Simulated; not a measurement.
## Run report: MoS₂, single-point calculation (part 1 of 2)

The run: single-point calculation of MoS₂ (R3m, 3 atoms in the cell). Method and program: DFT LDA+U, scalar-relativistic, plane waves, PAW, Ueff = 4 eV on Mo atom 1 d, spin-polarised.

The structure derives from an entry of the Crystallography Open Database. It belongs to a series of runs on one base structure; here: natural orbitals of the symmetric run, filled by rank. Figures and captions count atoms from 1; the log counts them from 0 in places.

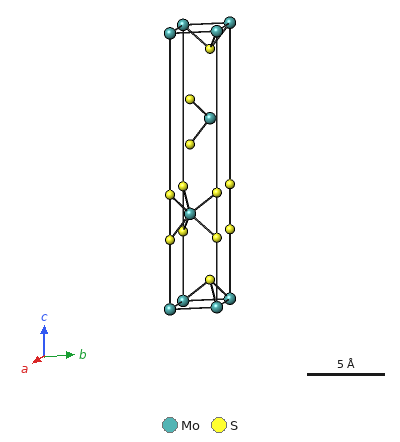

Fig. 1: The input geometry (ball-and-stick view of the cell 3 times as large as that of the calculation, set on its symmetry axes, seen slightly off an axis). Near neighbours in the crystal (not all of them lie inside the picture): Mo has 6 S at 2.36 Å; S has 3 Mo at 2.36 Å.

### The input
```yaml
crystal:
  lattice:
    - [1.58149989, 0.91307939, 6.12332821]
    - [-1.58149989, 0.91307939, 6.12332821]
    - [0.0, -1.82615878, 6.12332821]
  atoms:
    - { symbol: Mo, position: [0.0, 0.0, 0.0], spin: 2.0 }
    - { symbol: S, position: [0.7484, 0.7484, 0.7484] }
    - { symbol: S, position: [0.5849, 0.5849, 0.5849] }
basis:
  ecutwfc: 420
  ecutrho_ratio: 4
kpoints:
  mp_grid: { grid: [7, 7, 7] }
hamiltonian:
  xc: lda
  hubbard:
    sites:
      - { site: 0, l: d, u_eff: 4.0, starting_ns: [{ spin: up, occupation_matrix: s0up }, { spin: down, occupation_matrix: s0down }] }
    occupation_matrices:
      s0up:
        matrix:
          - [0.97, 0.0, 0.0, 0.0, 0.0]
          - [0.0, 0.02003, 0.0, 0.0, -0.0057]
          - [0.0, 0.0, 0.02, 0.0, 0.0]
          - [0.0, 0.0, 0.0, 0.02, 0.0]
          - [0.0, -0.0057, 0.0, 0.0, 0.96997]
      s0down:
        matrix:
          - [0.02, 0.0, 0.0, 0.0, 0.0]
          - [0.0, 0.02, 0.0, 0.0, 0.0]
          - [0.0, 0.0, 0.02, 0.0, 0.0]
          - [0.0, 0.0, 0.0, 0.02, 0.0]
          - [0.0, 0.0, 0.0, 0.0, 0.02]
    ns_hold: { iters: 10 }
scf:
  occupations: { method: gaussian, width: 0.05 }
  lower_state_search: "off"
  max_iter: 150
output:
  forces: true
  stress: true
  eigenvalues: true
  populations: true
  hubbard: { sites: [{ site: 0, l: d }] }
  write_density: true
  write_potential: true
  elf: true
  volumetric_format: npy
magnetization:
  spin_polarized: true
```

Machine: 2 threads of Arm Neoverse V2, 24 GiB of memory available, shared host.

Launched with:
```bash
dft run input.yaml --threads 2 --pin off --max-ram 3072MiB --backend cpu --events-out ev --progress --plain --runs-dir out
```

### The program's output
```
Warning: crystal.symmetry: narrowed to the stabiliser of the occupation matrices — unitary ops 6 → 2; lowered by the specified shell (site 0, l: d); largest admitted image defect 4.4e-16, smallest excluded 7.1e-1 — at a splitting's scale: the group the occupation matrices' own texture admits
basis.fft_grid_basis auto: the FFT boxes are laid along the combinations [[1, -1, 0], [0, 1, 0], [0, -1, 1]] of the cell's own vectors, 3.163, 6.390 and 3.163 Å long. The dense box has 24×45×24 points. Along the cell's own vectors, as sized, it would have 45×45×45, 3.52 times as many. Of the 6 symmetry operations that the crystal satisfies within crystal.symmetry.tolerance (time reversal apart; of a slab, those that keep its plane) the dense box along the cell's own vectors carries 6, and the one as laid loses 4 of those. basis.fft_grid_basis: typed keeps the cell's own vectors: state it where this run's energies or levels are differenced outside the engine with another run's, or held beside a run that keeps those vectors. Those combinations have planes normal to reciprocal vector 3, as the cell's own vectors have. Each planar average written beside output.write_density, output.write_potential has a row for each plane of the box: 24. The volumetric files lie along those combinations, not along the cell's own vectors: a cube or XSF file states them, and fields.json those of NumPy files.
Mo: projections on atomic orbitals take those of the free atom [Ar 3d10] 4s2 4p6 4d5 5s1, of charge +0.00 (hamiltonian.pseudopotentials.projection_atoms); the dataset's partial waves leave at most 6.0e-6 of an orbital's norm unspanned inside its sphere
S: projections on atomic orbitals take those of the free atom [Ne] 3s2 3p4, of charge +0.00 (hamiltonian.pseudopotentials.projection_atoms); the dataset's partial waves leave at most 1.6e-7 of an orbital's norm unspanned inside its sphere
Engine: dft, aarch64-unknown-linux-gnu
Pseudopotentials: kind: paw
Pseudopotential: Mo, paw, valence charge 14, recommended cutoff 420 eV (normal), Mo.paw
Pseudopotential: S, paw, valence charge 6, recommended cutoff 420 eV (normal), S.paw
Functional definition: SPW92
  exchange = slater_x
  correlation = pw_c
Crystal: 3 atoms, lattice volume = 53.054 Å³
Basis set: ecut = 420 eV, 1011 PW (Γ), FFT grids on a1−a2, a2, −a2+a3
Bands: 18, of which v1, the nominal top of the filled ones, is band 13 counted from 1 (12 counted from 0)
Symmetry: 2 space group operations
k-points: 100 of 343 (time reversal used)
Non-local potential: Mo, projectors of the file, l = 0: 3, l = 1: 2, l = 2: 2, l = 3: 1
Non-local potential: S, projectors of the file, l = 0: 2, l = 1: 2, l = 2: 2
PAW form: soft (Blöchl's): semilocal exchange-correlation on the pseudo side does not see the compensation charge
PAW frozen core: Mo, regenerated for the run's functional, and the local potential with it (the file was generated under x = pbe(κ = 0.804, μ = 0.2195149727645171), c = pbe(β = 0.06672455060314922))
PAW frozen core: S, regenerated for the run's functional, and the local potential with it (the file was generated under x = pbe(κ = 0.804, μ = 0.2195149727645171), c = pbe(β = 0.06672455060314922))
PAW one-centre angular grid: Mo, 590 points (default); XC on 64 Gauss nodes
PAW one-centre angular grid: S, 110 points (default); XC on 64 Gauss nodes
Initial density: superposition of atomic densities (chi_scale 0.1, normalization cell)
Starting moments: Σ|m| = 2 μB on 1 of 3 sites
Initial wavefunctions: pseudopotential atomic-orbital guess
Functional: x = slater, c = lda
```

The run behind this (3 atoms in its input) took 37 s of wall time on 2 threads of Arm Neoverse V2. The machine was shared, and the program was a development build.
